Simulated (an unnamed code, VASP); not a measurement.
# ZnO (zincite) in two plane-wave programs

Wanted: the spread between two codes on one cell, functional and k mesh.

Calculated with the unnamed code; plane waves, with VASP 6.6.1 beside it; relaxation of cell and atoms at PBEsol and relaxation of cell and atoms at r2SCAN.

## Step 1: Starting point

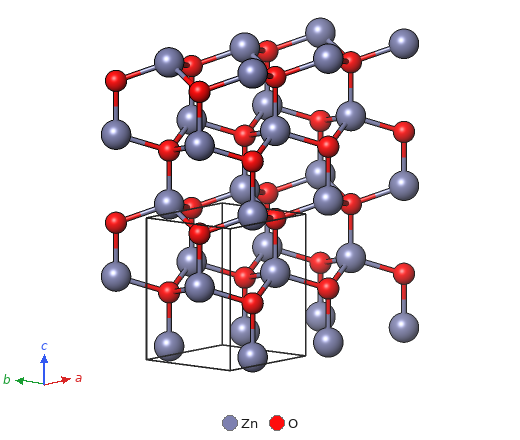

The cell as given, from a free direction (zinc blue, oxygen red). 3×2×2 cells are drawn. Some periodic images of atoms are drawn too.

As a file:

```cif
data_structure
_symmetry_space_group_name_H-M 'P6_3mc'
_symmetry_Int_Tables_number 186
_cell_length_a 3.2493
_cell_length_b 3.2493
_cell_length_c 5.2057
_cell_angle_alpha 90.000
_cell_angle_beta 90.000
_cell_angle_gamma 120.000
_cell_volume 47.60
loop_
_atom_site_label
_atom_site_type_symbol
_atom_site_symmetry_multiplicity
_atom_site_Wyckoff_symbol
_atom_site_fract_x
_atom_site_fract_y
_atom_site_fract_z
_atom_site_occupancy
Zn1 Zn 2 b 0.66667 0.33333 0.00000 1
O1 O 2 b 0.33333 0.66667 0.87901 1
```

## Step 2: unnamed code: relaxation of cell and atoms, PBEsol

The unnamed code runs on its default PAW (the set named soft_2) files.

The relaxed volume is the usual yardstick between codes: its relative difference is about their pressure difference at one cell divided by the bulk modulus.

The input, input.yaml:

```yaml
crystal:
  lattice:
    - [3.249308, 0.0, 0.0]
    - [-1.624654, 2.8139832727, 0.0]
    - [0.0, 0.0, 5.205709]
  atoms:
    - { symbol: Zn, position: [0.6666666667, 0.3333333333, 0.0] }
    - { symbol: Zn, position: [0.3333333333, 0.6666666667, 0.5] }
    - { symbol: O, position: [0.3333333333, 0.6666666667, 0.87901] }
    - { symbol: O, position: [0.6666666667, 0.3333333333, 0.37901] }
hamiltonian:
  xc: pbesol
  pseudopotentials: { kind: paw }
kpoints:
  mp_grid: { grid: [12, 12, 6] }
scf:
  occupations: { method: gaussian, width: 0.03 }
relax:
  f_tol: 0.01
  max_steps: 60
  cell: { stress_tol: 0.05 }
output:
  forces: true
  stress: true
```

The run is started by

```bash
dft run input.yaml --threads 4 --pin off --max-ram 9216MiB --backend cpu --events-out ev --progress --plain --runs-dir out
```

Numbers of over 12 decimals in the logs are rounded to 6 here.

What it wrote:

```text
Engine: dft, aarch64-unknown-linux-gnu
Pseudopotentials: kind: paw
Pseudopotential: Zn, paw, valence charge 12, recommended cutoff 420 eV (normal), Zn.paw
Pseudopotential: O, paw, valence charge 6, recommended cutoff 420 eV (normal), O.paw
Functional definition: PBEsol
  exchange = pbesol_x
  correlation = pbesol_c
Crystal: 4 atoms, lattice volume = 47.598 Å³
Basis set: ecut = 420 eV, 941 PW (Γ), exchange–correlation on 48×48×72 points (8 copies of the dense FFT grid, shifted against one another)
Bands: 22, of which v1, the nominal top of the filled ones, is band 18 counted from 1 (17 counted from 0)
Symmetry: 12 space group operations
Space group: P63mc (ITA 186), of the structure as read, at distance tolerance 3.6e-5 Å
k-points: 76 of 864 (time reversal used)
Non-local potential: Zn, projectors of the file, l = 0: 2, l = 1: 2, l = 2: 3, l = 3: 1
Non-local potential: O, projectors of the file, l = 0: 2, l = 1: 2, l = 2: 1
PAW form: soft (Blöchl's): semilocal exchange-correlation on the pseudo side does not see the compensation charge
PAW frozen core: Zn, regenerated for the run's functional, and the local potential with it (the file was generated under x = pbe(κ = 0.804, μ = 0.219515), c = pbe(β = 0.066725))
PAW frozen core: O, regenerated for the run's functional, and the local potential with it (the file was generated under x = pbe(κ = 0.804, μ = 0.219515), c = pbe(β = 0.066725))
PAW one-centre angular grid: Zn, 590 points (default); XC on 64 Gauss nodes
PAW one-centre angular grid: O, 110 points (default); XC on 64 Gauss nodes
Initial density: superposition of atomic densities (neutral atoms: chi_scale 0, normalization atom), corrected by the library's trained network
Initial wavefunctions: pseudopotential atomic-orbital guess
Functional: x = pbesol(κ = 0.804, μ = 0.123457), c = pbesol(β = 0.046)
SCF iter   1: F=—  HF=-7684.279567 eV  |F-HF|=—  |Δ(HF+E_count)|=         —  Δρ=1.58e-2  dr2=9.58e-2  ethr=1.77e-3  ⟨swp⟩=6.1  Hψ=7478  notcnv=0
preconditioner: auto → Resta (q_TF=auto, 2.604 Å⁻¹)  ε∞=7.6  [insulator: Δε(μ)=0.559 eV  Ē_g=12.539 eV  σ=0.030 eV  W_gap=1.00  n_scr=22 (ndim 8)  ℏωp=32.3 eV  f_vac=0.035  D(μ)=0.00/eV (n_scr^D=0)  ε∞_Penn≈7.6]
SCF iter   2: F=—  HF=-7684.254640 eV  |F-HF|=—  |Δ(HF+E_count)|=   2.49e-2  Δρ=2.10e-3  dr2=1.02e-3  ethr=2.66e-4  ⟨swp⟩=3.0  Hψ=3912  notcnv=0
SCF iter   3: F=—  HF=-7684.254642 eV  |F-HF|=—  |Δ(HF+E_count)|=   1.60e-6  Δρ=1.16e-3  dr2=4.88e-4  ethr=2.83e-6  ⟨swp⟩=1.1  Hψ=1714  notcnv=0
SCF iter   4: F=—  HF=-7684.254646 eV  |F-HF|=—  |Δ(HF+E_count)|=   4.61e-6  Δρ=2.45e-4  dr2=3.00e-5  ethr=1.35e-6  ⟨swp⟩=2.0  Hψ=2844  notcnv=0
SCF iter   5: F=—  HF=-7684.254662 eV  |F-HF|=—  |Δ(HF+E_count)|=   1.55e-5  Δρ=2.02e-4  dr2=1.26e-5  ethr=8.33e-8  ⟨swp⟩=2.0  Hψ=2888  notcnv=0
SCF iter   6: F=—  HF=-7684.254654 eV  |F-HF|=—  |Δ(HF+E_count)|=   7.99e-6  Δρ=1.80e-5  dr2=1.36e-7  ethr=3.50e-8  ⟨swp⟩=2.0  Hψ=2888  notcnv=0
SCF iter   7: F=-7684.254654 eV  HF=-7684.254654 eV  |F-HF|=3.67e-8  |Δ(HF+E_count)|=   2.79e-7  Δρ=9.20e-6  dr2=3.90e-8  ethr=2.78e-10  ⟨swp⟩=4.1  Hψ=6067  notcnv=0
SCF 1 converged in 7 iterations: F = -7684.254654 eV  dr2 = 3.90e-8
  greatest PAW one-centre occupation: 0.987 electrons in one spin orbital (limit 2), on the Zn atom at site 0 (counted from 0), in its partial waves of l = 2
relax step   1: F+E_penalty+E_count = -7684.25465414 eV  Δ(F+E_penalty+E_count) = +0.000e0 eV  max|allowed force component| = 6.166e-2 eV/Å  Δτ_max = 0.0000 Å  P = -1.449 GPa  Ω = 47.598 Å³  (7 SCF iters, dr2 threshold 1.00e-7 eV, accepted)
[...]
relax step   2: F+E_penalty+E_count = -7684.25821131 eV  Δ(F+E_penalty+E_count) = -3.557e-3 eV  max|allowed force component| = 4.277e-2 eV/Å  Δτ_max = 0.0010 Å  P = -0.702 GPa  Ω = 47.355 Å³  energy of the carried Pulay correction = +1.149e-3 eV  (5 SCF iters, dr2 threshold 4.00e-7 eV, accepted)
[...]
relax step   3: F+E_penalty+E_count = -7684.26015404 eV  Δ(F+E_penalty+E_count) = -1.943e-3 eV  max|allowed force component| = 1.204e-2 eV/Å  Δτ_max = 0.0005 Å  P = +0.018 GPa  Ω = 47.127 Å³  energy of the carried Pulay correction = +2.232e-3 eV  (5 SCF iters, dr2 threshold 4.00e-7 eV, accepted)
[...]
relax step   4: F+E_penalty+E_count = -7684.26019341 eV  Δ(F+E_penalty+E_count) = -3.937e-5 eV  max|allowed force component| = 1.750e-4 eV/Å  Δτ_max = 0.0018 Å  P = +0.023 GPa  Ω = 47.126 Å³  energy of the carried Pulay correction = +2.239e-3 eV  (6 SCF iters, dr2 threshold 9.06e-9 eV, accepted)
[...]
relax step   5: F+E_penalty+E_count = -7684.25804665 eV  Δ(F+E_penalty+E_count) = +2.147e-3 eV  max|allowed force component| = 6.956e-5 eV/Å  Δτ_max = 0.0000 Å  P = -0.045 GPa  Ω = 47.126 Å³  stress off target by 7.82e-2 GPa  SCF on the basis re-selected at this cell (its energy is not comparable with the rows above)  (6 SCF iters)
[...]
relax step   6: F+E_penalty+E_count = -7684.25812079 eV  Δ(F+E_penalty+E_count) = -7.414e-5 eV  max|allowed force component| = 4.021e-5 eV/Å  Δτ_max = 0.0005 Å  P = -0.001 GPa  Ω = 47.112 Å³  energy of the carried Pulay correction = +6.370e-5 eV  (4 SCF iters, dr2 threshold 1.53e-8 eV, accepted)
[...]
relax step   7: F+E_penalty+E_count = -7684.25810913 eV  Δ(F+E_penalty+E_count) = +1.166e-5 eV  max|allowed force component| = 7.294e-5 eV/Å  Δτ_max = 0.0000 Å  P = -0.002 GPa  Ω = 47.112 Å³  stress off target by 5.88e-3 GPa  SCF on the basis re-selected at this cell (its energy is not comparable with the rows above)  (5 SCF iters)
basis re-selected at this cell: Δ(F+E_penalty+E_count) = +1.166e-5 eV, ΔP = -0.001 GPa vs the last step (what re-selecting the basis moved, of the pressure what is left beyond the Pulay correction that the steps carried, after the strain that the cell walked since its last selection, with what the two solves' SCF thresholds leave and, on support functions, any second-order correction that the steps lacked; it is no m [...]
SCF converged after 5 iterations
Free energy (F): -7684.258109 eV
Harris-Foulkes:  -7684.258109 eV  (|F-HF|=1.64e-11)
Internal energy: -7684.258109 eV  (E = F + TS)
E sigma→0 (E₀):  -7684.258109 eV
Fermi energy:    7.576755 eV
--- Per-component energies (eV) ---
  E_band       = 63.830694
  E_kinetic    = 610.789594
  E_local      = -3986.063102  (includes V_loc(G=0)·N_el)
  E_nonlocal   = 1338.099401
  E_hartree    = 1633.820498
  E_xc         = -415.068959
  E_vxc        = -289.605758  (∫ρ·V_xc dr)
  E_paw        = -3894.551133  (= ΣΔE_a)
  E_vpaw       = -877.034664  (= ΣTr[D̂ρ^β])
  E_aug_tail   = 0.004185  (compensation charges beyond the density's cutoff)
  E_ewald      = -2972.953879
  E_core_change = 1.665286  (= ΣΔE_core)
  E_smearing   = -0.000000  (= −TS)
  E_closure    = 0.000000  (closes the sum)
  Σ components = -7684.258109   (vs F -7684.258109, Δ=0.00e0)
--- Forces (eV/Å), atoms counted from 1 ---
  atom   1  Zn     0.00000000     0.00000000     0.00007315
  atom   2  Zn     0.00000000     0.00000000     0.00007315
  atom   3  O     -0.00000000     0.00000000    -0.00007273
  atom   4  O      0.00000000    -0.00000000    -0.00007273
  max |Σ_I F_I| component: 8.54e-7 eV/Å
--- Stress (GPa, compression-positive) ---
       -0.005877       0.000000       0.000000
        0.000000      -0.005877       0.000000
        0.000000       0.000000       0.005286
  P = ⅓ Tr σ = -0.0022 GPa (-0.022 kbar)
--- Relaxed structure (5 steps of the walk, 5 accepted, 2 SCFs on fresh bases) ---
  F+E_penalty+E_count = -7684.25810913 eV   max|allowed force component| = 7.294e-5 eV/Å   (the final SCF, on the basis selected at the relaxed cell)
  cell:  # Å, volume = 47.1122 Å³
    - [3.230037, 0, 0]
    - [-1.615019, 2.797294, -2.2386053949679083e-19]
    - [0, -4.141292652678089e-19, 5.214201]
  atoms:
    - { symbol: Zn, position: [0.666667, 0.333333, 3.501344968212629e-5] }
    - { symbol: Zn, position: [0.333333, 0.666667, 0.500035] }
    - { symbol: O, position: [0.333333, 0.666667, 0.878975] }
    - { symbol: O, position: [0.666667, 0.333333, 0.378975] }
```

Elapsed: 9.2 s, on 4 threads of Arm Neoverse V2, shared host; peak memory 0.49 GiB.

(Continued in part 2 of 2.)

[Lines on the potential files, build, host, timing and source positions are cut from VASP's logs without a mark.]

[Logs are printed without paths, hosts, clocks, repeated set-up lines and the standing remarks that a program may print on its own settings, such as how far it seeks lower states.]

[Hosts, paths, dates, database ids (printed as entryN), source tags and the programs' standing remarks are cut or masked in the printed files.]
